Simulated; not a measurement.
# How the lattice of cubic BN takes up heat

BN (space group F4̄3m, No. 216); a = 3.580 Å. The phonons behind the curve were computed with LDA by finite displacements in a 4 × 4 × 4 supercell (a plane-wave cutoff of 420 eV and 12 × 12 × 12 k-points for the unit cell), at the computed lattice constants.

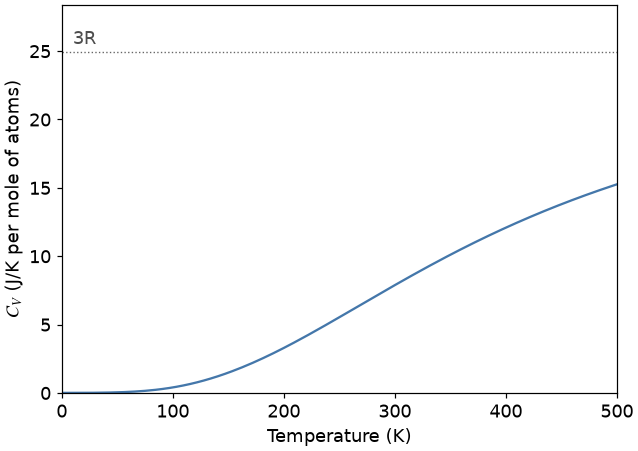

At 300 K the heat capacity is 7.9 J/K per mole of atoms, 32 % of the classical 3R = 24.9. It passes half of the classical value at 411 K. The highest phonon frequency is 1296 cm⁻¹, which corresponds to 1865 K: far below that temperature the stiffest modes are hardly excited. The calculation is harmonic and at constant volume, so a measured heat capacity at constant pressure lies somewhat higher at high temperature.

Run time: 10 min on 1 × NVIDIA GB200 (shared by up to 2 runs) with 18 threads of Arm Neoverse V2, shared host (finite-displacement phonons and thermal conductivity, LDA, BN, 2 atoms in the unit cell, k-mesh 12×12×12, cutoff 420 eV, supercell 4×4×4, third-order supercell 4×4×4, dense mesh 29×29×29).
